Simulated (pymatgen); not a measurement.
# Be₁₂Mo seen with X-rays and with neutrons

Be₁₂Mo, monoclinic, space group C2/m (No. 12); a = 8.349 Å, b = 7.217 Å, c = 4.203 Å and β = 120.2° (computed by DFT). Both patterns were computed from this one structure by kinematic theory, for Cu Kα radiation (1.5418 Å) and neutrons of 1.1545 Å (nuclear scattering alone). The axis d doesn’t depend on the wavelength, so lines of the same planes stand at the same place.

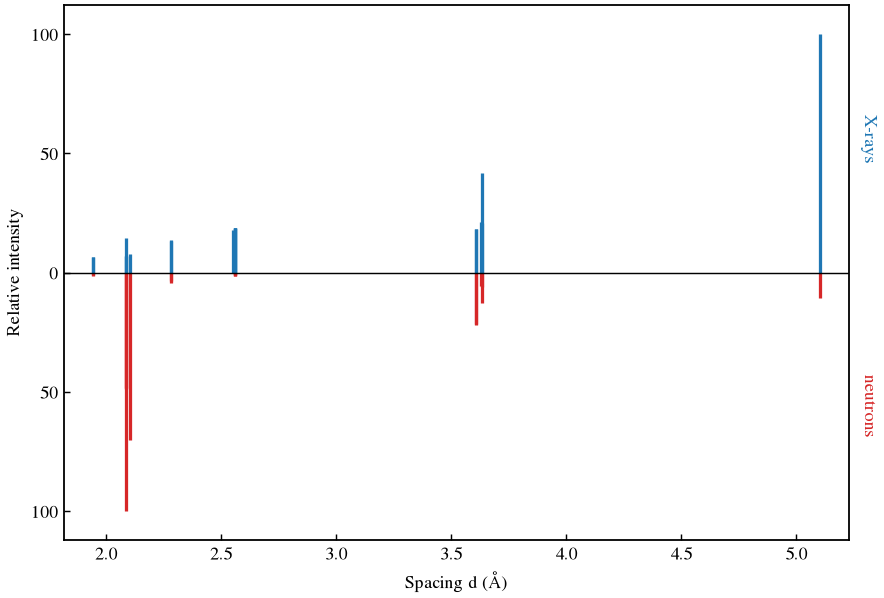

In the range that both cover, (110) (d = 5.102 Å) is the strongest line with X-rays and (131̄) (d = 2.088 Å) with neutrons. (131̄) goes from 14 % with X-rays to 100 % with neutrons. (110) goes from 100 % with X-rays to 11 % with neutrons. X-rays scatter from electrons, so Mo with 42 of them outweighs Be with 4, and the atoms' scattering falls off towards small d. Neutrons scatter from nuclei, without such a fall-off, and with scattering lengths that have nothing to do with the number of electrons: 6.7 fm for Mo and 7.8 fm for Be. The X-ray pattern was computed with B factors of 1.4 to 2.1 Å², the neutron pattern with B factors of 1.3 to 2.0 Å². Both patterns are scaled to their strongest line in the range shown; lines under about 0.5 % are missing. Whether Be₁₂Mo takes this structure at room conditions isn't tested here.

Wall times of the underlying runs (pymatgen, Be12Mo), all on 1 thread of Arm Neoverse N1, shared host:

| run | wall time |
| --- | --- |
| X-ray powder pattern | 3.9 s |
| neutron powder pattern | 3.6 s |
